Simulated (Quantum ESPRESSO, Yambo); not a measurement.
# Excitons of CdSe (F-43m): kernels and approximations, part 4 of 4

Wanted: excitons and ε₂ of CdSe (F-43m).

Quantum ESPRESSO 7.5 and Yambo 5.3.0; PBE and many-body steps on it, plane waves. Known limits of the many-body steps: not at the basis limit; mesh may overstate the screening; no spin-orbit coupling; coarse k mesh; bindings not settled in the k mesh.

So far. Step 16 (Triplet (no exchange term)): The lowest triplet lies at 1.170 eV; without spin-orbit coupling triplets are dark, so no spectrum is read. Step 17 (Empty states on the mesh, 10×10×10 mesh, 34 bands): On this mesh the gap is 0.643 eV.

### Step 19. k mesh (10×10×10)

This step: Bethe-Salpeter equation on PBE with a scissors shift, plane waves, norm-conserving pseudopotentials.

File bse12.in:

```
optics
bss
bse
em1s
dipoles
rim_cut
RandQpts= 1000000
RandGvec= 1 RL
Chimod= "HARTREE"
BSKmod= "SEX"
BSEmod= "resonant"
BSSmod= "d"
BSENGexx= 20 Ry
BSENGBlk= 4 Ry
% BSEQptR
 1 | 1 |
%
% BSEBands
 20 | 23 |
%
% BEnRange
 0 | 3 | eV
%
% BDmRange
 0.1 | 0.1 | eV
%
BEnSteps= 61
% BLongDir
 1 | 0 | 0 |
%
% BndsRnXs
 14 | 34 |
%
NGsBlkXs= 4 Ry
% LongDrXs
 1 | 1 | 1 |
%
% KfnQP_E
 0.644 | 1.0 | 1.0 |
%
WRbsWF
FFTGvecs= 47 Ry
```

Command:

```console
OMP_NUM_THREADS=1 mpirun -n 4 yambo -F bse12.in -J bse12 -C bse12 > bse12.log
```

What it wrote:

```text
 Yambo, version 5.3.0

 [02] CORE Variables Setup
 =========================

  [... cell, symmetries and grids as in the set-up ...]

  [02.05] Energies & Occupations
  ==============================

  [X] === General ===
  [X] Electronic Temperature                        :  0.000000  0.000000 [eV K]
  [X] Bosonic    Temperature                        :  0.000000  0.000000 [eV K]
  [X] Finite Temperature mode                       : no
  [X] El. density                                   :  0.79478E+24 [cm-3]
[...]
[08.01.04] Independent Particles properties @q1
   ===============================================

   ==========================================================

   [BSE] Exchange components :   561
   [BSE] Correlation components :    65   385

    [08.01.05.01] Screened interaction header I/O
    =============================================

    [08.01.05.02] Main kernel loop
    ==============================

    [08.01.05.03] Wave-Function Phases
    ==================================

    [BSE] WF phases found       :  50.53191 [o/o]

   [08.01.06] BSE solver(s) @q1
   ============================

   [08.01.07] Diago Solver @q1
   ===========================

 [11] Game Over & Game summary
```

Numbers from this step:

```
transitions in the window                                      : 3000
direct gap of the transition levels                            : 1.287 eV
lowest state                                                   : 1.177 eV
first strong exciton (over a fiftieth of the strongest listed) : 1.177 eV
binding of the lowest state below the direct gap               : 0.1095 eV
Coulomb term of one mesh cell                                  : 0.1285 eV
```

The binding is 0.85 times the screened Coulomb term of one mesh cell (0.13 eV), so it is not shown settled.

The lowest state lies at 1.177 eV, 0.109 eV under the direct gap.

The ε₂ has structure finer than the step of the table below, so its rows give means over 0.25 eV, whole bins alone (the curve runs from 0 to 3 eV). Peaks (eV: height): BSE 1.200: 7.32, 2.000: 7.38, 2.700: 5.05, 2.950: 6.45; no electron-hole interaction 1.300: 6.26, 2.150: 4.95, 2.800: 2.98.

Field along x; broadening 0.1 eV; transition window only. Limits: finite bands, cutoff and mesh; no spin-orbit coupling; exciton not shown settled in the k mesh. Table of ε₂ by photon energy; means over each step:

| photon energy (eV) | BSE | no electron-hole interaction |
| --- | --- | --- |
| 0.25 | 0.165 | 0.114 |
| 0.50 | 0.261 | 0.168 |
| 0.75 | 0.548 | 0.303 |
| 1.00 | 2.54 | 0.917 |
| 1.25 | 4.85 | 4.36 |
| 1.50 | 1.20 | 1.67 |
| 1.75 | 1.58 | 0.737 |
| 2.00 | 5.37 | 2.12 |
| 2.25 | 2.49 | 3.03 |
| 2.50 | 3.33 | 1.87 |
| 2.75 | 4.46 | 2.43 |

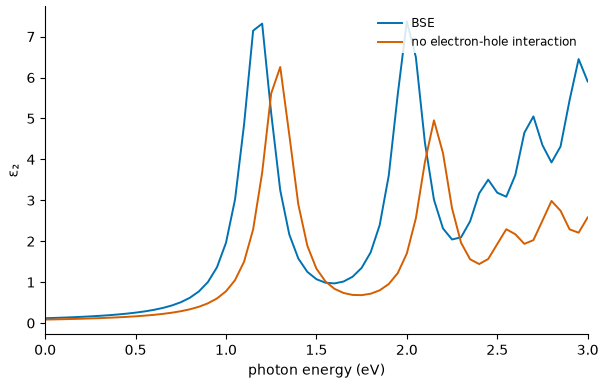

ε₂, plotted against photon energy.

### Step 20. Triplet (no exchange term)

bse13.in, as its differences from bse12.in of step 19:

```diff
@@ -12,3 +12,3 @@
 BSSmod= "d"
-BSENGexx= 20 Ry
+BSENGexx= 1 RL
 BSENGBlk= 4 Ry
```

Command:

```console
OMP_NUM_THREADS=1 mpirun -n 4 yambo -F bse13.in -J bse13,bse12_W -C bse13 > bse13.log
```

What it wrote:

```text
 Yambo, version 5.3.0

 [02] CORE Variables Setup
 =========================

  [... cell, symmetries and grids as in the set-up ...]

  [02.05] Energies & Occupations
  ==============================

  [X] === General ===
  [X] Electronic Temperature                        :  0.000000  0.000000 [eV K]
  [X] Bosonic    Temperature                        :  0.000000  0.000000 [eV K]
  [X] Finite Temperature mode                       : no
  [X] El. density                                   :  0.79478E+24 [cm-3]
[...]
18.73768  19.12331

 [06] Dipoles
 ============

  [06.01] Setup: observables and procedures
  =========================================

  [WARNING] [r,Vnl^pseudo] included in position and velocity dipoles.

  [WARNING] In case H contains other non local terms, these are neglected

 [07] Static Dielectric Matrix
 =============================

    [08.01.05.02] Main kernel loop
    ==============================

    [08.01.05.03] Wave-Function Phases
    ==================================

    [BSE] WF phases found       :  50.53191 [o/o]

   [08.01.06] BSE solver(s) @q1
   ============================

   [08.01.07] Diago Solver @q1
   ===========================

 [11] Game Over & Game summary
```

The lowest triplet lies at 1.176 eV; without spin-orbit coupling triplets are dark, so no spectrum is read.

### Step 21. Spectrum in a wider window

File bse14.in:

```
optics
bss
bse
em1s
dipoles
rim_cut
RandQpts= 1000000
RandGvec= 1 RL
Chimod= "HARTREE"
BSKmod= "SEX"
BSEmod= "resonant"
BSSmod= "h"
BSENGexx= 20 Ry
BSENGBlk= 4 Ry
% BSEQptR
 1 | 1 |
%
% BSEBands
 20 | 27 |
%
% BEnRange
 0 | 6 | eV
%
% BDmRange
 0.1 | 0.1 | eV
%
BEnSteps= 121
% BLongDir
 1 | 0 | 0 |
%
% BndsRnXs
 14 | 34 |
%
NGsBlkXs= 4 Ry
% LongDrXs
 1 | 1 | 1 |
%
% KfnQP_E
 0.644 | 1.0 | 1.0 |
%
BSHayTrs= -0.02
FFTGvecs= 47 Ry
```

Command:

```console
OMP_NUM_THREADS=1 mpirun -n 4 yambo -F bse14.in -J bse14,bse12_W -C bse14 > bse14.log
```

What it wrote:

```text
 Yambo, version 5.3.0

 [02] CORE Variables Setup
 =========================

  [... cell, symmetries and grids as in the set-up ...]

  [02.05] Energies & Occupations
  ==============================

  [X] === General ===
  [X] Electronic Temperature                        :  0.000000  0.000000 [eV K]
  [X] Bosonic    Temperature                        :  0.000000  0.000000 [eV K]
  [X] Finite Temperature mode                       : no
  [X] El. density                                   :  0.79478E+24 [cm-3]
[...]
============================

   [08.01.07] Haydock Solver in the optics basis @q1 using the hermitian scheme
   ============================================================================

   Accuracy (requested)      : -0.020000 [o/o]

   [WARNING] [EPS_extend] Possible inaccuracy in the EPS prolungation

   [WARNING] [EPS_extend] Possible inaccuracy in the EPS prolungation

   [WARNING] [EPS_extend] Possible inaccuracy in the EPS prolungation

[...]
[WARNING] [EPS_extend] Possible inaccuracy in the EPS prolungation

   [WARNING] [EPS_extend] Possible inaccuracy in the EPS prolungation
   Iterations                :  165

 [11] Game Over & Game summary
```

This step gave:

```yaml
transitions_in_the_window: 15000
direct_gap_of_the_transition_levels: 1.287 eV
```

The ε₂ has structure finer than the step of the table below, so its rows give means over 0.25 eV, whole bins alone (the curve runs from 0 to 6 eV). Peaks (eV: height): BSE 1.200: 7.52, 2.000: 7.90, 2.950: 7.23, 3.450: 10.5, 3.900: 10.9, 4.950: 8.13, 5.600: 9.00; no electron-hole interaction 1.300: 6.27, 2.150: 4.97, 3.600: 6.77, 4.150: 7.98, 5.850: 10.4.

Field along x; broadening 0.1 eV; transition window only. Limits: finite bands, cutoff and mesh; no spin-orbit coupling; exciton not shown settled in the k mesh. ε₂ against photon energy; means over each step:

| photon energy (eV) | BSE | no electron-hole interaction |
| --- | --- | --- |
| 0.25 | 0.187 | 0.125 |
| 0.50 | 0.287 | 0.180 |
| 0.75 | 0.584 | 0.316 |
| 1.00 | 2.63 | 0.931 |
| 1.25 | 5.00 | 4.38 |
| 1.50 | 1.28 | 1.69 |
| 1.75 | 1.71 | 0.755 |
| 2.00 | 5.75 | 2.14 |
| 2.25 | 2.72 | 3.05 |
| 2.50 | 3.69 | 1.90 |
| 2.75 | 5.00 | 2.46 |
| 3.00 | 6.04 | 2.81 |
| 3.25 | 8.08 | 2.85 |
| 3.50 | 9.05 | 5.47 |
| 3.75 | 7.49 | 4.96 |
| 4.00 | 8.75 | 5.06 |
| 4.25 | 6.29 | 7.30 |
| 4.50 | 4.13 | 6.30 |
| 4.75 | 5.04 | 5.01 |
| 5.00 | 7.11 | 5.05 |
| 5.25 | 7.10 | 6.44 |
| 5.50 | 8.25 | 6.36 |
| 5.75 | 7.74 | 8.68 |

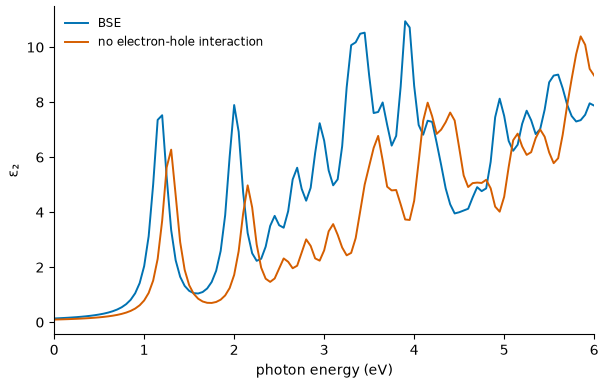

ε₂ against photon energy.

The program warns that the window of bands cuts a degenerate level, which breaks the symmetry of states and spectrum.

### Step 22. The runs together

| run | mesh | transitions | broadening (eV) | direct gap (eV) | lowest state (eV) | binding (eV) | mesh cell's term (eV) | tallest peak (eV) | height |
| --- | --- | --- | --- | --- | --- | --- | --- | --- | --- |
| excitons | 4×4×4 | 192 | 0.1 | 1.287 | 1.222 | 0.064 | 0.081 | 1.20 | 102 |
| triplet (no exchange term) | 4×4×4 | 192 | 0.1 | 1.287 | 1.206 | 0.081 | 0.081 | - | - |
| k mesh (6×6×6) | 6×6×6 | 648 | 0.1 | 1.287 | 1.185 | 0.102 | 0.124 | 1.20 | 31.7 |
| triplet (no exchange term) | 6×6×6 | 648 | 0.1 | 1.287 | 1.179 | 0.107 | 0.124 | - | - |
| k mesh (8×8×8) | 8×8×8 | 1536 | 0.1 | 1.287 | 1.173 | 0.114 | 0.136 | 1.15 | 13.5 |
| triplet (no exchange term) | 8×8×8 | 1536 | 0.1 | 1.287 | 1.170 | 0.117 | 0.136 | - | - |
| k mesh (10×10×10) | 10×10×10 | 3000 | 0.1 | 1.287 | 1.177 | 0.109 | 0.129 | 2.00 | 7.38 |
| triplet (no exchange term) | 10×10×10 | 3000 | 0.1 | 1.287 | 1.176 | 0.111 | 0.129 | - | - |
| spectrum in a wider window | 10×10×10 | 15000 | 0.1 | 1.287 | - | - | - | 3.90 | 10.9 |

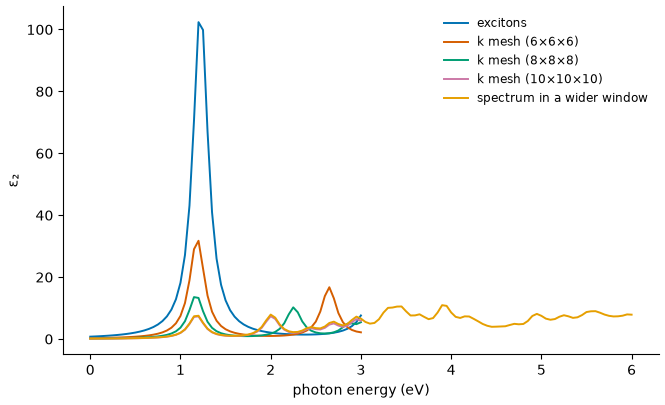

The spectra of the runs.

### Step 23. Summary of results

| Item | Value |
| --- | --- |
| excitons | lowest state 1.222 eV (not settled in the k mesh) |
| triplet (no exchange term) | lowest state 1.206 eV (not settled in the k mesh) |
| k mesh (6×6×6) | lowest state 1.185 eV (not settled in the k mesh) |
| triplet (no exchange term) | lowest state 1.179 eV (not settled in the k mesh) |
| k mesh (8×8×8) | lowest state 1.173 eV (not settled in the k mesh) |
| triplet (no exchange term) | lowest state 1.170 eV (not settled in the k mesh) |
| k mesh (10×10×10) | lowest state 1.177 eV (not settled in the k mesh) |
| triplet (no exchange term) | lowest state 1.176 eV (not settled in the k mesh) |
| spectrum in a wider window | tallest peak 3.9 eV |

What this shows: On the 4×4×4 mesh the lowest exciton lies at 1.222 eV, 0.064 eV below the direct gap; one cell of the mesh carries a screened Coulomb term of 0.08 eV, so this binding is not shown settled. Between the two densest meshes the binding falls by 0.64 of the fall in the mesh cell's term (the screened Coulomb energy of a charge repeated on the supercell that the mesh stands for). The binding is still 0.9 times that term, so the mesh does not resolve the exciton and no limit can be drawn. Triplet (no exchange term), against «excitons (4×4×4)»: the lowest state moves by −0.016 eV (keys changed: BSENGexx). Triplets are dark. k mesh (6×6×6), against «excitons (4×4×4)»: the lowest state moves by −0.038 eV. Triplet (no exchange term), against «k mesh (6×6×6)»: the lowest state stays within 0.01 eV (keys changed: BSENGexx). Triplets are dark. k mesh (8×8×8), against «k mesh (6×6×6)»: the lowest state moves by −0.012 eV. Triplet (no exchange term), against «k mesh (8×8×8)»: the lowest state stays within 0.01 eV (keys changed: BSENGexx). Triplets are dark. k mesh (10×10×10), against «k mesh (8×8×8)»: the lowest state stays within 0.01 eV. Triplet (no exchange term), against «k mesh (10×10×10)»: the lowest state stays within 0.01 eV (keys changed: BSENGexx). Triplets are dark. Spectrum in a wider window, against «k mesh (10×10×10)»: the tallest peak goes from 2.00 eV to 3.90 eV (keys changed: BSEBands, BSSmod, BEnRange, BSHayTrs, BEnSteps and the band window). A rigid shift treats all transitions alike. In the G0W0 table the openings from the upper filled bands to the empty bands at the same k run from +0.64 to +0.81 eV (median +0.72), where the shift is +0.64 eV, so peaks stand off by such differences. Lines within a few meV of each other can be one level split by numerical noise, or distinct levels. Screening is static and electronic alone, and only transitions inside the band window count. The RPA ε∞ on this mesh reaches over 25; with a narrow direct gap a coarse mesh can overstate it, and the correction is then too small. The many-body steps are scalar-relativistic: spin-orbit coupling is not in them.

[Paths, hosts, dates, memory and timing lines, banners, echoed tables and standing remarks are left out of the program output.]

[Logs are printed without paths, hosts, clocks, repeated set-up lines and the standing remarks that a program may print on its own settings, such as how far it seeks lower states.]

[Runs of the session that timed out or met a known fault of the program may be left out.]

[Hosts, paths, dates, database ids (printed as entryN), source tags and the programs' standing remarks are cut or masked in the printed files.]
